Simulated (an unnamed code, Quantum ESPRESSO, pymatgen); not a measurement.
# SrTiO3: is the PBE cell converged?, part 2 of 2

The experiment: a structure determination of SrTiO3 (doi:10.1007/s002690000103, 2000; from the Crystallography Open Database) gives coordinates of symmetry Pm-3m and, in the standard setting, a = 3.9053 Å; the temperature isn't stated. Of 2 other database entries left by a screen for date, conditions and known doubts (one for each paper, copies merged, outliers from papers on other subjects dropped), 2 agree within 0.3 % on the edges; their volumes differ by -0.5 to 0.0 %. An edge of 3.905 Å at 300 K is reported in pmc:4588568. The database also has entries of this formula in I4/mcm, which weren't examined. The runs start from another database entry of the same phase, one of these (a = 3.8990 Å). The calculations give a static lattice, without the thermal and zero-point expansion that the measured cell holds, so a cell somewhat smaller than measured can be the better one. Before PBE is judged against this, how far do numerical settings and the program move its result?

Plane-wave DFT relaxations.

So far. Step 4 (PBE, cutoff 600 eV): PBE, cutoff 600 eV: volume error +2.4 %, against +2.4 % for PBE; the edges move by 0.00 % at most. Step 5 (PBE, k-mesh 9×9×9): PBE, k-mesh 9×9×9: volume error +2.4 %, against +2.4 % for PBE; the edges move by 0.00 % at most.

## Step 6: PBE, smearing 0.01 eV

Level of this step: DFT, PBE, plane waves, PAW files of the set soft_1, scalar-relativistic, no spin, cell and ions relaxed at zero pressure, no thermal or zero-point expansion; PAW set soft_1 (unnamed code).

This run takes the base input with another smearing width, since occupation smearing acts like an electronic temperature.

Input file input.yaml:

```yaml
crystal:
  lattice:
    - [3.899, 0.0, 0.0]
    - [0.0, 3.899, 0.0]
    - [0.0, 0.0, 3.899]
  atoms:
    - { symbol: Sr, position: [0.5, 0.5, 0.5] }
    - { symbol: Ti, position: [0.0, 0.0, 0.0] }
    - { symbol: O, position: [0.5, 0.0, 0.0] }
    - { symbol: O, position: [0.0, 0.5, 0.0] }
    - { symbol: O, position: [0.0, 0.0, 0.5] }
kpoints:
  mp_grid: { grid: [7, 7, 7] }
scf:
  occupations: { method: fermi_dirac, width: 0.01 }
hamiltonian:
  xc: pbe
  pseudopotentials: { kind: paw, paw: { folder: soft_1 } }
relax:
  f_tol: 0.01
  max_steps: 60
  cell: { stress_tol: 0.02 }
output:
  forces: true
  stress: true
```

On the command line:

```console
dft run input.yaml --threads 4 --pin off --max-ram 10240MiB --backend cpu --events-out ev --progress --plain --runs-dir out
```

Numbers of over 12 decimals in the logs are rounded to 6 here.

What it wrote:

```text
[...]
Crystal: 5 atoms, lattice volume = 59.273 Å³
Basis set: ecut = 420 eV, 1189 PW (Γ), exchange–correlation on 54×54×54 points (8 copies of the dense FFT grid, shifted against one another)
Bands: 25, of which v1, the nominal top of the filled ones, is band 20 counted from 1 (19 counted from 0)
Symmetry: 48 space group operations
[...]
k-points: 20 of 343
[...]
P = ⅓ Tr σ = 0.0046 GPa (0.046 kbar)
--- Relaxed structure (4 steps of the walk, 4 accepted, 2 SCFs on fresh bases) ---
[...]
cell:  # Å, volume = 61.0013 Å³
    - [3.936525, 0, 0]
    - [0, 3.936525, 0]
    - [0, 0, 3.936525]
  atoms:
    - { symbol: Sr, position: [0.5, 0.5, 0.5] }
    - { symbol: Ti, position: [0, 0, 0] }
    - { symbol: O, position: [0.5, 0, 0] }
    - { symbol: O, position: [0, 0.5, 0] }
    - { symbol: O, position: [0, 0, 0.5] }
[key lines of the parts left out:]
SCF converged after 8 iterations
Free energy (F): -7754.517339 eV
Fermi energy:    10.525409 eV
```

Wall time 3.6 s (4 threads of Arm Neoverse V1, shared host); peak memory 0.36 GiB; 12 s of CPU time.

Conventional cell: a = 3.9365 Å (+0.80 %); volume 12.200 Å³ an atom.

PBE, smearing 0.01 eV: volume error +2.4 %, against +2.4 % for PBE; the edges move by 0.00 % at most, and across a gap the smearing has little to act on.

## Step 7: PBE (QE, GBRV)

Another program, Quantum ESPRESSO, with other potentials tests how much of the PBE result belongs to the implementation.

Input file pw.in:

```
&control
  calculation = 'vc-relax'
  pseudo_dir = './'
  outdir = './tmp'
  disk_io = 'none'
  tstress = .true.
  tprnfor = .true.
  forc_conv_thr = 3.89e-04
  etot_conv_thr = 1.0e-4
  nstep = 60
/
&system
  ibrav = 0
  nat = 5
  ntyp = 3
  ecutwfc = 40
  ecutrho = 240
  occupations = 'smearing'
  smearing = 'fd'
  degauss = 0.00367
/
&electrons
  conv_thr = 2.5e-08
  mixing_beta = 0.4
  electron_maxstep = 120
/
&ions
/
&cell
  press_conv_thr = 0.15
/
ATOMIC_SPECIES
  Sr 87.620 sr_pbe_v1.uspp.F.UPF
  Ti 47.867 ti_pbe_v1.4.uspp.F.UPF
  O 15.999 o_pbe_v1.2.uspp.F.UPF
CELL_PARAMETERS angstrom
  3.89900000 0.00000000 0.00000000
  0.00000000 3.89900000 0.00000000
  0.00000000 0.00000000 3.89900000
ATOMIC_POSITIONS crystal
  Sr 0.50000000 0.50000000 0.50000000
  Ti 0.00000000 0.00000000 0.00000000
  O 0.50000000 0.00000000 0.00000000
  O 0.00000000 0.50000000 0.00000000
  O 0.00000000 0.00000000 0.50000000
K_POINTS automatic
  7 7 7 0 0 0
```

On the command line:

```console
OMP_NUM_THREADS=1 mpirun -n 4 pw.x -nk 4 -in pw.in > pw.x.log
```

What it wrote:

```text
Program PWSCF v.7.5 starts

     This program is part of the open-source Quantum ESPRESSO suite
     for quantum simulation of materials; please cite
         "P. Giannozzi et al., J. Phys.:Condens. Matter 21 395502 (2009);
         "P. Giannozzi et al., J. Phys.:Condens. Matter 29 465901 (2017);
         "P. Giannozzi et al., J. Chem. Phys. 152 154105 (2020);
          URL
     in publications or presentations arising from this work. More details at

[...]
0.00000000   0.00000282   0.00000000            0.00        0.41        0.00
   0.00000000   0.00000000   0.00000282            0.00        0.00        0.41

     Message from routine punch:
     Nothing written, as per user request (disk_io='none')

     [... timings left out ...]
=------------------------------------------------------------------------------=
   JOB DONE.
=------------------------------------------------------------------------------=
[key lines of the parts left out:]
!    total energy              =    -287.01382482 Ry
the Fermi energy is    10.6321 ev
convergence has been achieved in  13 iterations
```

Conventional cell: a = 3.9378 Å (+0.83 %); volume 12.212 Å³ an atom.

PBE (QE, GBRV): volume error +2.5 %, against +2.4 % for PBE; the edges move by 0.03 % at most.

## Step 8: Side by side

```tsv
run	Δa (%)	ΔV (%)	wall time
PBE	+0.80	+2.4	4 s
PBE, cutoff 300 eV	+0.61	+1.8	5.5 s
PBE, cutoff 600 eV	+0.80	+2.4	4.1 s
PBE, k-mesh 9×9×9	+0.80	+2.4	5.4 s
PBE, smearing 0.01 eV	+0.80	+2.4	3.6 s
PBE (QE, GBRV)	+0.83	+2.5	–
```

The unnamed code times are on 4 threads of Arm Neoverse V1, shared host.

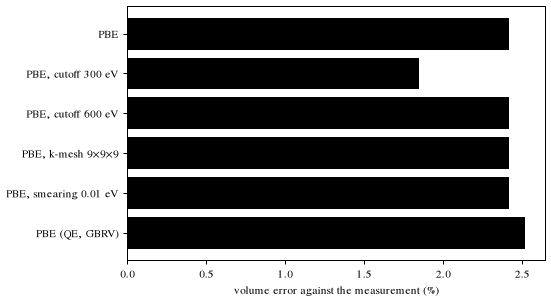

Volume error of each run; bars to the left are cells smaller than measured.

## Step 9: What came out

```yaml
measured_volume: 11.912 Å³ an atom
pbe_base_settings: 12.200 Å³ an atom (+2.4 %)
range_over_the_runs_of_the_table: +1.8 to +2.5 %
```

Among the runs of the table, settings and programs move the PBE volume by 0.6 points at most (PBE, cutoff 300 eV) and single edges by 0.19 %, against a volume error of +2.4 % in the base run. A denser mesh and a higher cutoff move no edge by more than 0.01 %. Across programs and their potentials the volume differs by +0.1 points (PBE (QE, GBRV)); their own cutoffs and meshes weren't tested, so this compares set-ups and not programs. Thermal and zero-point motion add to the measured volume, from a few tenths of a percent in stiff or open networks to a few percent in soft salts, soft metals and crystals of the lightest elements. A static lattice lacks it, so the fair target lies below the measured volume, by an amount that wasn't calculated. The other entries differ from the reference by up to 0.5 % in volume. Entries of lower symmetry may be the phase that is stable on cooling, which a static calculation would prefer. The series held 18 more runs that this account leaves out, of which 6 used unsound settings on purpose. Their results may lie outside the ranges given here.

[Logs are printed without paths, hosts, clocks, repeated set-up lines and the standing remarks that a program may print on its own settings, such as how far it seeks lower states.]

[Hosts, paths, dates, database ids (printed as entryN), source tags and the programs' standing remarks are cut or masked in the printed files.]

[Quantum ESPRESSO's closing line is left out.]
